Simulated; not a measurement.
**YCu: a trial structure relaxed**

Aim: relax YCu from this start, structure listed in a database for this formula (Pm-3m, No. 221), and see where it ends.

Computed with an electronic-structure code (DFT PBE, scalar-relativistic, plane waves, PAW, unless a step's input says otherwise).

### Step 1. Starting point

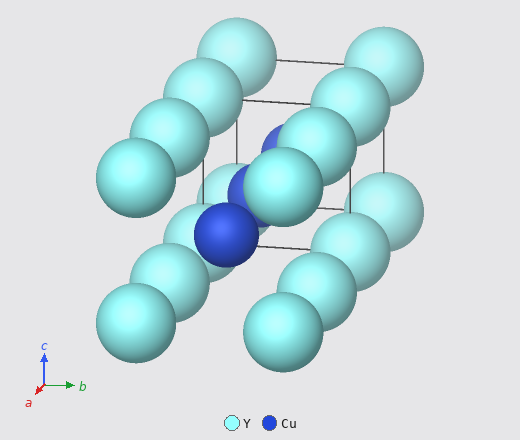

The starting structure, seen slightly off an axis (yttrium light teal, copper blue). 3×1×1 cells are drawn. Atoms on the faces are drawn again on the opposite ones.

Coordinates:

```xyz
2
Lattice="3.4581 0.0000 0.0000 0.0000 3.4581 0.0000 0.0000 0.0000 3.4581" Properties=species:S:1:pos:R:3 pbc="T T T"
Y     0.0000    0.0000    0.0000
Cu    1.7291    1.7291    1.7291
```

### Step 2. Quick check of gap, pressure and forces

File input.yaml:

```yaml
crystal:
  lattice:
    - [3.45811539, 0.0, 0.0]
    - [0.0, 3.45811539, 0.0]
    - [0.0, 0.0, 3.45811539]
  atoms:
    - { symbol: "Y", position: [0.0, 0.0, 0.0] }
    - { symbol: Cu, position: [0.5, 0.5, 0.5] }
basis:
  ecutwfc: 420
kpoints:
  mp_grid: { grid: [6, 6, 6] }
hamiltonian:
  xc: pbe
scf:
  occupations: { method: gaussian, width: 0.1 }
  lower_state_search: "off"
output:
  forces: true
  stress: true
  eigenvalues: true
```

Started as:

```console
> dft run input.yaml --threads 1 --pin off --max-ram 2560MiB --backend cpu --events-out ev --progress --plain --runs-dir out
```

What it wrote, shortened:

```text
[...]
SCF converged after 6 iterations
Free energy (F): -10474.355823 eV
[...]
E sigma→0 (E₀):  -10474.354174 eV
Entropy (-TS):   -0.003298 eV (-1.649 meV/atom)
Fermi energy:    12.317650 eV
[...]
--- Forces (eV/Å), atoms counted from 1 ---
  atom   1  Y     -0.00000000     0.00000000    -0.00000000
  atom   2  Cu     0.00000000    -0.00000000    -0.00000000
[...]
--- Stress (GPa, compression-positive) ---
        1.679372      -0.000000       0.000000
        0.000000       1.679372       0.000000
        0.000000       0.000000       1.679372
  P = ⅓ Tr σ = 1.6794 GPa (16.794 kbar)
--- Band table (eV; the first three rows and the last of 20) ---
  k-point 0: bands = ["-100.3469", "-57.7084", "-57.7084", "-57.7084", "-30.2121", "-10.0268", "-10.0268", "-10.0268", "5.9371", "8.8547", "8.8547", "9.5998", "9.5998", "9.5998", "12.9347", "12.9347", "17.2093", "17.2093", "17.2093"]
[...]
```

Run time: 1.9 s. Hardware: 1 thread of Intel Xeon at 2.70GHz, shared host; peak memory 0.32 GiB.

From the probe: pressure 1.7 GPa, largest force 0.00 eV/Å, gap on this mesh none (metal). The gap decides the next run's mesh: 16×16×16 points.

### Step 3. Full relaxation

Changes to input.yaml since step 2:

```diff
@@ -11,3 +11,3 @@
 kpoints:
-  mp_grid: { grid: [6, 6, 6] }
+  mp_grid: { grid: [16, 16, 16] }
 hamiltonian:
@@ -16,3 +16,2 @@
   occupations: { method: gaussian, width: 0.1 }
-  lower_state_search: "off"
 output:
@@ -21 +20,6 @@
   eigenvalues: true
+relax:
+  adjacent_minimum: "off"
+  f_tol: 0.01
+  max_steps: 80
+  cell: { stress_tol: 0.05 }
```

Started as:

```console
> dft run input.yaml --threads 1 --pin off --max-ram 2560MiB --backend cpu --events-out ev --progress --plain --runs-dir out
```

What it wrote:

```text
Warning: RAYON_NUM_THREADS=1 ignored (pool sized by the plan → 1); use --threads N
Engine: dft, x86_64-unknown-linux-gnu
Pseudopotentials: kind: paw
Pseudopotential: Y, paw, valence charge 11, recommended cutoff 420 eV (normal), Y.paw
Pseudopotential: Cu, paw, valence charge 19, recommended cutoff 420 eV (normal), Cu.paw
Functional definition: PBE
  parameter kappa = 0.804
  parameter beta = 0.06672455060314922
  exchange = pbe_x(kappa = kappa, mu = beta*pi^2/3)
  correlation = pbe_c(beta = beta)
Crystal: 2 atoms, lattice volume = 41.354 Å³
Basis set: ecut = 420 eV, 799 PW (Γ), exchange–correlation on 48×48×48 points (8 copies of the dense FFT grid, shifted against one another)
Bands: 19, of which v1, the nominal top of the filled ones, is band 15 counted from 1 (14 counted from 0)
Symmetry: 48 space group operations
Space group: Pm-3m (ITA 221), of the structure as read, at distance tolerance 3.5e-5 Å
k-points: 165 of 4096
Non-local potential: Y, projectors of the file, l = 0: 3, l = 1: 2, l = 2: 2, l = 3: 1
Non-local potential: Cu, projectors of the file, l = 0: 3, l = 1: 2, l = 2: 3, l = 3: 1
PAW form: soft (Blöchl's): semilocal exchange-correlation on the pseudo side does not see the compensation charge
PAW one-centre angular grid: Y, 590 points (default); XC on 64 Gauss nodes
PAW one-centre angular grid: Cu, 590 points (default); XC on 64 Gauss nodes
Initial density: superposition of atomic densities (neutral atoms: chi_scale 0, normalization atom), corrected by the library's trained network
Initial wavefunctions: pseudopotential atomic-orbital guess
Functional: x = pbe(κ = 0.804, μ = 0.2195149727645171), c = pbe(β = 0.06672455060314922)
SCF iter   1: F=—  HF=-10474.349673 eV  |F-HF|=—  |Δ(HF+E_count)|=         —  Δρ=2.57e-3  dr2=1.59e-3  ethr=1.77e-3  ⟨swp⟩=5.6  Hψ=13021  notcnv=0
preconditioner: auto → Kerker (q_TF=auto, 2.586 Å⁻¹)  [metal: Δε(μ)=0.016 eV  Ē_g=11.091 eV  σ=0.100 eV  W_gap=0.09  n_scr=18 (ndim 8)  ℏωp=25.8 eV  f_vac=0.000  D(μ)=1.11/eV (n_scr^D=6)]
SCF iter   2: F=—  HF=-10474.350258 eV  |F-HF|=—  |Δ(HF+E_count)|=   5.85e-4  Δρ=6.12e-4  dr2=1.25e-4  ethr=5.29e-6  ⟨swp⟩=2.1  Hψ=6344  notcnv=0
SCF iter   3: F=—  HF=-10474.350239 eV  |F-HF|=—  |Δ(HF+E_count)|=   1.85e-5  Δρ=4.86e-4  dr2=7.60e-5  ethr=4.17e-7  ⟨swp⟩=2.7  Hψ=5340  notcnv=0
SCF iter   4: F=—  HF=-10474.350221 eV  |F-HF|=—  |Δ(HF+E_count)|=   1.82e-5  Δρ=1.23e-4  dr2=5.63e-6  ethr=2.53e-7  ⟨swp⟩=2.1  Hψ=4253  notcnv=0
SCF iter   5: F=—  HF=-10474.350222 eV  |F-HF|=—  |Δ(HF+E_count)|=   6.19e-7  Δρ=2.51e-5  dr2=3.29e-7  ethr=1.88e-8  ⟨swp⟩=2.2  Hψ=4439  notcnv=0
SCF iter   6: F=-10474.350222 eV  HF=-10474.350222 eV  |F-HF|=2.31e-8  |Δ(HF+E_count)|=   1.95e-7  Δρ=5.02e-6  dr2=1.02e-8  ethr=3.33e-10  ⟨swp⟩=5.0  Hψ=13040  notcnv=0
SCF 1 converged in 6 iterations: F = -10474.350222 eV  dr2 = 1.02e-8
relax step   1: F+E_penalty+E_count = -10474.35022193 eV  Δ(F+E_penalty+E_count) = +0.000e0 eV  max|allowed force component| = 4.339e-30 eV/Å  Δτ_max = 0.0000 Å  P = +1.431 GPa  Ω = 41.354 Å³  (6 SCF iters, dr2 threshold 1.00e-7 eV, accepted)
Crystal: 2 atoms, lattice volume = 42.665 Å³
Basis set: ecut = 420 eV, 847 PW (Γ), exchange–correlation on 48×48×48 points (8 copies of the dense FFT grid, shifted against one another)
Initial density: handed on by an earlier stage of this run
Initial wavefunctions: those handed on with the density
iter 1 solved again at ethr=2.22e-4 eV; its pass at ethr=3.10e-3 eV (dr2=6.67e-2 eV) is discarded
SCF iter   1: F=—  HF=-10474.362574 eV  |F-HF|=—  |Δ(HF+E_count)|=         —  Δρ=1.36e-2  dr2=6.70e-2  ethr=2.22e-4  ⟨swp⟩=1.0  Hψ=16906  notcnv=0
preconditioner: auto → Kerker (q_TF=auto, 2.573 Å⁻¹)  [metal: Δε(μ)=0.017 eV  Ē_g=11.109 eV  σ=0.100 eV  W_gap=0.10  n_scr=18 (ndim 8)  ℏωp=25.4 eV  f_vac=0.000  D(μ)=1.18/eV (n_scr^D=6)]
SCF iter   2: F=—  HF=-10474.354102 eV  |F-HF|=—  |Δ(HF+E_count)|=   8.47e-3  Δρ=2.04e-3  dr2=3.39e-3  ethr=2.22e-4  ⟨swp⟩=2.0  Hψ=4520  notcnv=0
SCF iter   3: F=—  HF=-10474.352751 eV  |F-HF|=—  |Δ(HF+E_count)|=   1.35e-3  Δρ=1.91e-3  dr2=2.50e-3  ethr=1.13e-5  ⟨swp⟩=2.0  Hψ=4359  notcnv=0
SCF iter   4: F=—  HF=-10474.352348 eV  |F-HF|=—  |Δ(HF+E_count)|=   4.04e-4  Δρ=4.96e-4  dr2=7.55e-5  ethr=8.32e-6  ⟨swp⟩=2.0  Hψ=4101  notcnv=0
SCF iter   5: F=—  HF=-10474.352380 eV  |F-HF|=—  |Δ(HF+E_count)|=   3.21e-5  Δρ=1.78e-4  dr2=1.55e-5  ethr=2.52e-7  ⟨swp⟩=2.0  Hψ=4264  notcnv=0
SCF iter   6: F=—  HF=-10474.352379 eV  |F-HF|=—  |Δ(HF+E_count)|=   4.87e-7  Δρ=3.10e-5  dr2=2.89e-7  ethr=5.16e-8  ⟨swp⟩=2.0  Hψ=4150  notcnv=0
SCF iter   7: F=-10474.352379 eV  HF=-10474.352379 eV  |F-HF|=1.12e-9  |Δ(HF+E_count)|=   7.52e-8  Δρ=3.80e-6  dr2=6.29e-9  ethr=6.67e-10  ⟨swp⟩=5.0  Hψ=13301  notcnv=0
SCF 2 converged in 7 iterations: F = -10474.352379 eV  dr2 = 6.29e-9
relax step   2: F+E_penalty+E_count = -10474.35237923 eV  Δ(F+E_penalty+E_count) = -2.157e-3 eV  max|allowed force component| = 3.760e-29 eV/Å  Δτ_max = 0.0000 Å  P = -0.798 GPa  Ω = 42.665 Å³  energy of the carried Pulay correction = -1.911e-4 eV  (7 SCF iters, dr2 threshold 2.00e-7 eV, accepted)
Crystal: 2 atoms, lattice volume = 42.186 Å³
iter 1 solved again at ethr=3.20e-5 eV; its pass at ethr=3.10e-3 eV (dr2=9.61e-3 eV) is discarded
SCF iter   1: F=—  HF=-10474.355024 eV  |F-HF|=—  |Δ(HF+E_count)|=         —  Δρ=5.05e-3  dr2=9.16e-3  ethr=3.20e-5  ⟨swp⟩=1.0  Hψ=14394  notcnv=0
preconditioner: auto → Kerker (q_TF=auto, 2.578 Å⁻¹)  [metal: Δε(μ)=0.024 eV  Ē_g=11.010 eV  σ=0.100 eV  W_gap=0.13  n_scr=18 (ndim 8)  ℏωp=25.6 eV  f_vac=0.000  D(μ)=1.15/eV (n_scr^D=6)]
SCF iter   2: F=—  HF=-10474.353924 eV  |F-HF|=—  |Δ(HF+E_count)|=   1.10e-3  Δρ=8.96e-4  dr2=6.20e-4  ethr=3.05e-5  ⟨swp⟩=2.0  Hψ=3761  notcnv=0
SCF iter   3: F=—  HF=-10474.353745 eV  |F-HF|=—  |Δ(HF+E_count)|=   1.78e-4  Δρ=6.88e-4  dr2=3.14e-4  ethr=2.07e-6  ⟨swp⟩=2.2  Hψ=4069  notcnv=0
SCF iter   4: F=—  HF=-10474.353698 eV  |F-HF|=—  |Δ(HF+E_count)|=   4.71e-5  Δρ=1.55e-4  dr2=1.12e-5  ethr=1.05e-6  ⟨swp⟩=2.2  Hψ=3945  notcnv=0
SCF iter   5: F=—  HF=-10474.353688 eV  |F-HF|=—  |Δ(HF+E_count)|=   1.02e-5  Δρ=2.55e-5  dr2=4.17e-7  ethr=3.74e-8  ⟨swp⟩=2.0  Hψ=4267  notcnv=0
SCF iter   6: F=-10474.353688 eV  HF=-10474.353688 eV  |F-HF|=1.65e-8  |Δ(HF+E_count)|=   1.13e-7  Δρ=6.52e-6  dr2=2.63e-8  ethr=6.67e-10  ⟨swp⟩=5.0  Hψ=13214  notcnv=0
SCF 3 converged in 6 iterations: F = -10474.353688 eV  dr2 = 2.63e-8
relax step   3: F+E_penalty+E_count = -10474.35368806 eV  Δ(F+E_penalty+E_count) = -1.309e-3 eV  max|allowed force component| = 5.930e-29 eV/Å  Δτ_max = 0.0000 Å  P = -0.025 GPa  Ω = 42.186 Å³  energy of the carried Pulay correction = -1.220e-4 eV  (6 SCF iters, dr2 threshold 2.00e-7 eV, accepted)
Initial wavefunctions: pseudopotential atomic-orbital guess (no wavefunctions were taken with the density)
iter 1 solved again at ethr=1.52e-8 eV; its pass at ethr=3.10e-3 eV (dr2=4.55e-6 eV) is discarded
SCF iter   1: F=—  HF=-10474.353548 eV  |F-HF|=—  |Δ(HF+E_count)|=         —  Δρ=3.82e-4  dr2=1.32e-6  ethr=1.52e-8  ⟨swp⟩=3.8  Hψ=22192  notcnv=0
preconditioner: auto → Kerker (q_TF=auto, 2.578 Å⁻¹)  [metal: Δε(μ)=0.025 eV  Ē_g=11.043 eV  σ=0.100 eV  W_gap=0.14  n_scr=18 (ndim 8)  ℏωp=25.6 eV  f_vac=0.000  D(μ)=1.15/eV (n_scr^D=6)]
SCF iter   2: F=—  HF=-10474.353737 eV  |F-HF|=—  |Δ(HF+E_count)|=   1.89e-4  Δρ=1.94e-4  dr2=3.44e-7  ethr=4.41e-9  ⟨swp⟩=1.0  Hψ=3135  notcnv=0
SCF iter   3: F=—  HF=-10474.353803 eV  |F-HF|=—  |Δ(HF+E_count)|=   6.58e-5  Δρ=5.76e-6  dr2=9.28e-9  ethr=1.15e-9  ⟨swp⟩=2.2  Hψ=3967  notcnv=0
SCF iter   4: F=—  HF=-10474.353803 eV  |F-HF|=—  |Δ(HF+E_count)|=   2.65e-9  Δρ=1.66e-6  dr2=1.28e-9  ethr=3.09e-11  ⟨swp⟩=2.0  Hψ=4018  notcnv=0
SCF iter   5: F=—  HF=-10474.353803 eV  |F-HF|=—  |Δ(HF+E_count)|=  2.22e-10  Δρ=6.34e-7  dr2=1.94e-10  ethr=4.27e-12  ⟨swp⟩=2.2  Hψ=4567  notcnv=0
SCF iter   6: F=—  HF=-10474.353803 eV  |F-HF|=—  |Δ(HF+E_count)|=  2.36e-11  Δρ=2.44e-7  dr2=2.56e-11  ethr=1.00e-12  ⟨swp⟩=1.2  Hψ=3163  notcnv=0
SCF iter   7: F=-10474.353803 eV  HF=-10474.353803 eV  |F-HF|=0.00e0  |Δ(HF+E_count)|=    0.00e0  Δρ=1.88e-8  dr2=1.24e-13  ethr=1.00e-12  ⟨swp⟩=5.0  Hψ=11725  notcnv=0
SCF 4 converged in 7 iterations: F = -10474.353803 eV  dr2 = 1.24e-13
relax step   4: F+E_penalty+E_count = -10474.35380286 eV  Δ(F+E_penalty+E_count) = -1.148e-4 eV  max|allowed force component| = 7.889e-30 eV/Å  Δτ_max = 0.0000 Å  P = -0.027 GPa  Ω = 42.186 Å³  stress off target by 2.71e-2 GPa  SCF on the basis re-selected at this cell (its energy is not comparable with the rows above)  (7 SCF iters)
basis re-selected at this cell: Δ(F+E_penalty+E_count) = -1.148e-4 eV, ΔP = -0.002 GPa vs the last step (what re-selecting the basis moved, of the pressure what is left beyond the Pulay correction that the steps carried, after the strain that the cell walked since its last selection, with what the two solves' SCF thresholds leave and, on support functions, any second-order correction that the steps lacked; it is no measure of the basis error at this ecutwfc). This SCF's stress stands 2.71e-2 GPa from its target on what of the cell is left free (relax.cell.stress_tol is 5.00e-2 GPa) and its largest allowed force component is 7.89e-30 eV/Å (relax.f_tol is 1.00e-2 eV/Å): within both
SCF converged after 7 iterations
Free energy (F): -10474.353803 eV
Harris-Foulkes:  -10474.353803 eV  (|F-HF|=0.00e0)
Internal energy: -10474.348033 eV  (E = F + TS)
E sigma→0 (E₀):  -10474.350918 eV
Entropy (-TS):   -0.005770 eV (-2.885 meV/atom)
Fermi energy:    12.176774 eV
--- Per-component energies (eV) ---
  E_band       = -542.261485
  E_kinetic    = 604.879056
  E_local      = -5722.391308  (includes V_loc(G=0)·N_el)
  E_nonlocal   = 436.689040
  E_hartree    = 2477.419887
  E_xc         = -262.934148
  E_vxc        = -314.630172  (∫ρ·V_xc dr)
  E_paw        = -4486.259704  (= ΣΔE_a)
  E_vpaw       = -501.648162  (= ΣTr[D̂ρ^β])
  E_aug_tail   = 0.000268  (compensation charges beyond the density's cutoff)
  E_ewald      = -3521.751123
  E_smearing   = -0.005770  (= −TS)
  E_closure    = 0.000000  (closes the sum)
  Σ components = -10474.353803   (vs F -10474.353803, Δ=0.00e0)
--- Forces (eV/Å), atoms counted from 1 ---
  atom   1  Y      0.00000000    -0.00000000     0.00000000
  atom   2  Cu     0.00000000    -0.00000000     0.00000000
  max |Σ_I F_I| component: 1.89e-29 eV/Å
--- Stress (GPa, compression-positive) ---
       -0.027092       0.000000       0.000000
        0.000000      -0.027092       0.000000
        0.000000      -0.000000      -0.027092
  P = ⅓ Tr σ = -0.0271 GPa (-0.271 kbar)
--- Band table (eV; the first three rows and the last of 165) ---
  k-point 0: bands = ["-100.6168", "-57.9782", "-57.9782", "-57.9782", "-30.5583", "-10.3782", "-10.3782", "-10.3782", "5.7108", "8.6217", "8.6217", "9.3351", "9.3351", "9.3351", "12.6386", "12.6386", "16.8186", "16.8186", "16.8186"]
  k-point 1: bands = ["-100.6168", "-57.9782", "-57.9782", "-57.9782", "-30.5570", "-10.3951", "-10.3768", "-10.3768", "5.7746", "8.6351", "8.6411", "9.3328", "9.3328", "9.3380", "12.6352", "12.6441", "16.4862", "16.4862", "16.8179"]
  k-point 2: bands = ["-100.6168", "-57.9783", "-57.9782", "-57.9782", "-30.5535", "-10.4431", "-10.3728", "-10.3728", "5.9627", "8.6739", "8.6954", "9.3263", "9.3263", "9.3462", "12.6253", "12.6335", "15.9097", "15.9097", "16.8162"]
  k-point 164: bands = ["-100.6167", "-57.9789", "-57.9789", "-57.9789", "-30.4635", "-10.6848", "-10.6848", "-10.6848", "9.0949", "9.0949", "9.0949", "9.6235", "9.6235", "10.5342", "10.5342", "10.5342", "13.6854", "18.2238", "18.2238"]
--- Relaxed structure (3 steps of the walk, 3 accepted, 1 SCFs on fresh bases) ---
  F+E_penalty+E_count = -10474.35380286 eV   max|allowed force component| = 7.889e-30 eV/Å   (the final SCF, on the basis selected at the relaxed cell)
  cell:  # Å, volume = 42.1862 Å³
    - [3.4811550851524116, -1.2839532962581574e-34, -4.493836536903551e-34]
    - [-1.2839532962581574e-34, 3.4811550851524116, -1.6049416203226965e-35]
    - [1.2839532962581572e-34, -1.6049416203226965e-35, 3.4811550851524116]
  atoms:
    - { symbol: Y, position: [1.2379592257631624e-37, -1.160271881767229e-36, 2.010764683385949e-87] }
    - { symbol: Cu, position: [0.49999999999999994, 0.49999999999999994, 0.49999999999999994] }
```

Wall time 36 s (1 thread of Intel Xeon at 2.70GHz, shared host); peak memory 0.45 GiB.

The steps of the relaxation:

| step | energy from step 1 (eV/cell) | largest force component (eV/Å) | pressure (GPa) | volume (Å³) |
| --- | --- | --- | --- | --- |
| 1 | 0.0000 | 0.0000 | 1.43 | 41.35 |
| 2 | -0.0022 | 0.0000 | -0.80 | 42.66 |
| 3 | -0.0035 | 0.0000 | -0.02 | 42.19 |
| 4 | -0.0036 | 0.0000 | -0.03 | 42.19 |

Step 1 is the start. Step 4 repeats the geometry before it on a plane-wave basis chosen anew for that cell, so its energy need not be comparable with the rows above.

|  | before | after | change |
| --- | --- | --- | --- |
| a (Å) | 3.458 | 3.481 | +0.7 % |
| b (Å) | 3.458 | 3.481 | +0.7 % |
| c (Å) | 3.458 | 3.481 | +0.7 % |
| volume (Å³/atom) | 20.68 | 21.09 | +2.0 % |
| shortest distance (Å) | 2.995 | 3.015 | +0.7 % |
| space group (0.01 Å) | Pm-3m | Pm-3m | same |

The run keeps the 48 symmetry operations of the start, so it could not have lowered the symmetry.

### Step 4. Changed: starting moments, chi_scale 0.3, n_extra_bands 16, spin_polarized true

File input.yaml:

```yaml
crystal:
  lattice:
    - [3.45811539, 0.0, 0.0]
    - [0.0, 3.45811539, 0.0]
    - [0.0, 0.0, 3.45811539]
  atoms:
    - { symbol: "Y", position: [0.0, 0.0, 0.0], spin: 2.0 }
    - { symbol: Cu, position: [0.5, 0.5, 0.5], spin: 2.0 }
basis:
  ecutwfc: 420
kpoints:
  mp_grid: { grid: [16, 16, 16] }
hamiltonian:
  xc: pbe
scf:
  occupations: { method: gaussian, width: 0.1 }
  initial_density: { chi_scale: 0.3 }
  n_extra_bands: 16
output:
  forces: true
  eigenvalues: true
  stress: true
relax:
  adjacent_minimum: "off"
  f_tol: 0.01
  max_steps: 80
  cell: { stress_tol: 0.05 }
magnetization:
  spin_polarized: true
```

Started as:

```console
> dft run input.yaml --threads 1 --pin off --max-ram 2560MiB --backend cpu --events-out ev --progress --plain --runs-dir out
```

What it wrote, shortened:

```text
Warning: where an SCF of this run starts from atoms to list the orders of its open shells, Y (site 0, from 0) starts with 1.00 μB on its 4d shell, in the place of the 2.00 μB that the deck gives it: its open shells can hold no more by Hund's first rule. To start from spheres of the given [...]
Warning: RAYON_NUM_THREADS=1 ignored (pool sized by the plan → 1); use --threads N
scf.n_extra_bands = 16 over 15 filled bands (N_el = 30.0): the run solves 31 bands
[...]
Pseudopotentials: kind: paw
Pseudopotential: Y, paw, valence charge 11, recommended cutoff 420 eV (normal), Y.paw
Pseudopotential: Cu, paw, valence charge 19, recommended cutoff 420 eV (normal), Cu.paw
Functional definition: PBE
[...]
Crystal: 2 atoms, lattice volume = 41.354 Å³
Basis set: ecut = 420 eV, 799 PW (Γ), exchange–correlation on 48×48×48 points (8 copies of the dense FFT grid, shifted against one another)
Bands: 31, of which v1, the nominal top of the filled ones, is band 15 counted from 1 (14 counted from 0)
Symmetry: 48 space group operations
Space group: Pm-3m (ITA 221), of the structure as read, at distance tolerance 3.5e-5 Å
[...]
WARN: the starting moments were not kept: the SCF closed with an absolute magnetisation of 1.5e-6 μB, where they sum to 4 μB in size (2 sites). That is at most 0.1 of that sum. Measured as dr2_m measures the in/out step, that magnetisation stands 2.5e-13 eV from none, at or under the [...]
Spin contamination: 0.0000 ħ² per cell (⟨S²⟩ above its minimum at these occupations)
Per-site moments (μB) at R_I (Å): [(1.487724215666104e-9, 1.2435910295615025), (-2.309759783038368e-10, 1.2435910295615025)]
Free energy (F): -10474.353803 eV
[...]
E sigma→0 (E₀):  -10474.350918 eV
Entropy (-TS):   -0.005770 eV (-2.885 meV/atom)
Fermi energy:    12.176812 eV
[...]
--- Forces (eV/Å), atoms counted from 1 ---
  atom   1  Y     -0.00000000     0.00000000    -0.00000000
  atom   2  Cu    -0.00000000    -0.00000000    -0.00000000
[...]
--- Stress (GPa, compression-positive) ---
       -0.026912       0.000000       0.000000
        0.000000      -0.026912      -0.000000
        0.000000      -0.000000      -0.026912
  P = ⅓ Tr σ = -0.0269 GPa (-0.269 kbar)
--- Band table (eV; the first three rows and the last of 330) ---
[...]
--- Relaxed structure (3 steps of the walk, 3 accepted, 1 SCFs on fresh bases) ---
  F+E_penalty+E_count = -10474.35380289 eV   max|allowed force component| = 1.032e-29 eV/Å   (the final SCF, on the basis selected at the relaxed cell)
  cell:  # Å, volume = 42.1861 Å³
    - [3.48115207602006, -1.6049416203226966e-34, 1.925929944387236e-34]
    - [-9.62964972193618e-35, 3.48115207602006, 0.0]
    - [6.419766481290786e-35, 0.0, 3.48115207602006]
  atoms:
    - { symbol: Y, position: [1.2916624269976985e-37, -1.1602718817587872e-36, 4.2210445162107533e-48] }
    - { symbol: Cu, position: [0.5, 0.5, 0.5] }
```

Run time: 1.7 min. Hardware: 1 thread of Intel Xeon at 2.70GHz, shared host; peak memory 0.63 GiB.

```tsv
run	ending	energy change	pressure (GPa)	gap (eV)	force (eV/Å)	cycles	time
step 3	converged	0	0.0	0.00	0.00	-	36 s
variant	converged	0.0 meV/atom	0.0	0.00	0.00	-	1.7 min
```

With the changed spin polarisation, start and band count the energy stays within 0.5 meV/atom: no moment survives, so both runs end on the same non-magnetic state.

### Step 5. Results

Formation energies count from the elements, computed with the same settings in runs not shown here.

```
                          quantity                                                                      value
                              cell  a = 3.481 Å, b = 3.481 Å, c = 3.481 Å, α = 90.00°, β = 90.00°, γ = 90.00°
                       space group                                                            Pm-3m (No. 221)
                            volume                                                              21.09 Å³/atom
                   gap on the mesh                                                               none (metal)
formation energy from the elements                                                             -0.253 eV/atom
```

The space group stayed Pm-3m, and from the first guess the volume went from 20.68 to 21.09 Å³/atom. With -0.25 eV/atom it lies under the elements, which doesn't yet make it stable against other compounds of them.
